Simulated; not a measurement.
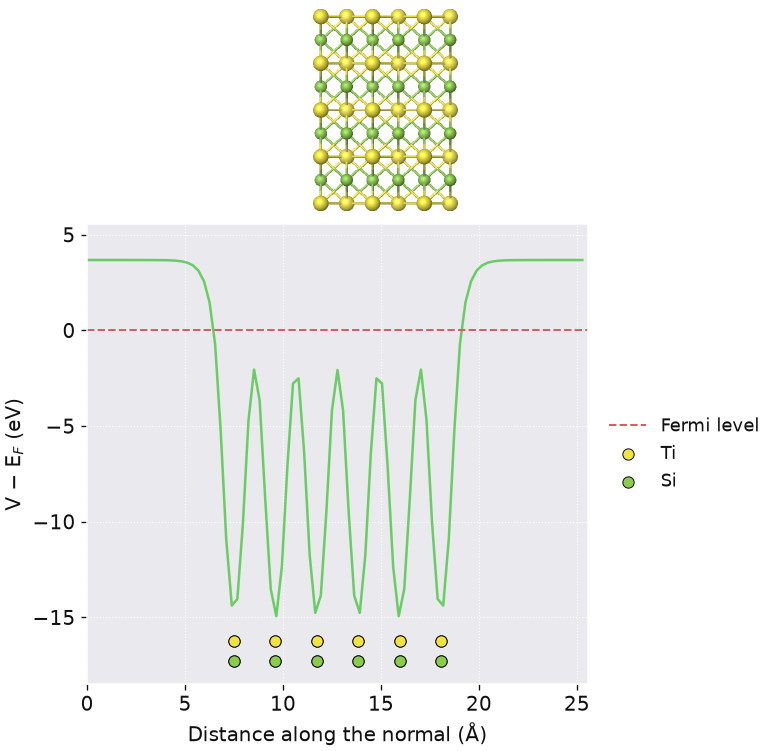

Plane-averaged electrostatic potential energy of an electron across the slab; circles at the bottom mark the heights of the atoms. The structure is drawn too.

Input of the run:

```
crystal:
  lattice:
    - [3.629669484, 0.0, 0.0]
    - [0.0, 7.6277288743, 0.0]
    - [0.0, 0.0, 25.5593006602]
  atoms:
    - { symbol: Ti, position: [0.0, 0.5, 0.2934352586] }
    - { symbol: Ti, position: [0.0, 0.0, 0.2934352772] }
    - { symbol: Si, position: [0.5, 0.7499986355, 0.2934353806] }
    - { symbol: Si, position: [0.5, 0.2500013645, 0.2934353806] }
    - { symbol: Ti, position: [0.5, 0.5, 0.3760614387] }
    - { symbol: Ti, position: [0.5, 0.0, 0.3760611173] }
    - { symbol: Si, position: [0.0, 0.2500014852, 0.3760612124] }
    - { symbol: Si, position: [0.0, 0.7499985148, 0.3760612124] }
    - { symbol: Ti, position: [0.0, 0.5, 0.45868691] }
    - { symbol: Ti, position: [0.0, 0.0, 0.4586869286] }
    - { symbol: Si, position: [0.5, 0.7499986355, 0.458687032] }
    - { symbol: Si, position: [0.5, 0.2500013645, 0.458687032] }
    - { symbol: Ti, position: [0.5, 0.5, 0.54131309] }
    - { symbol: Ti, position: [0.5, 0.0, 0.5413127687] }
    - { symbol: Si, position: [0.0, 0.2500014852, 0.5413128638] }
    - { symbol: Si, position: [0.0, 0.7499985148, 0.5413128638] }
    - { symbol: Ti, position: [0.0, 0.5, 0.6239385613] }
    - { symbol: Ti, position: [0.0, 0.0, 0.6239385799] }
    - { symbol: Si, position: [0.5, 0.7499986355, 0.6239386833] }
    - { symbol: Si, position: [0.5, 0.2500013645, 0.6239386833] }
    - { symbol: Ti, position: [0.5, 0.5, 0.7065647414] }
    - { symbol: Ti, position: [0.5, 0.0, 0.70656442] }
    - { symbol: Si, position: [0.0, 0.2500014852, 0.7065645151] }
    - { symbol: Si, position: [0.0, 0.7499985148, 0.7065645151] }
basis:
  ecutwfc: 420
kpoints:
  mp_grid: { grid: [10, 5, 1] }
hamiltonian:
  xc: pbe
scf:
  occupations: { method: gaussian, width: 0.1 }
output:
  forces: true
  stress: true
  eigenvalues: true
  write_density: true
  write_potential: true
  elf: true
  volumetric_format: npy
efield:
  axis: 3
  dipole_correction: true
  ramp_width: 0.04
```

Run as:
```bash
dft run input.yaml --threads 2 --pin off --max-ram 5120MiB --backend cpu --events-out ev --progress --plain --runs-dir out
```

What is the work function?

Answer. The work function is 3.68 eV, the same on both faces. The two vacuum levels agree, so the slab has no net dipole along its normal.

How thick are slab and vacuum?

Answer. The outermost atoms are 10.6 Å apart, which leaves 15.0 Å of vacuum in a cell 25.6 Å high.

The atoms aren't at rest in this cell (largest force 0.5 eV/Å), so the relaxed material can differ.

Run time: the PBE single point behind this (24 atoms in its input) took 4.7 min (wall time) on 2 threads of Arm Neoverse N1, with a peak memory of 1.9 GiB. The host was shared, and the program was a development build.
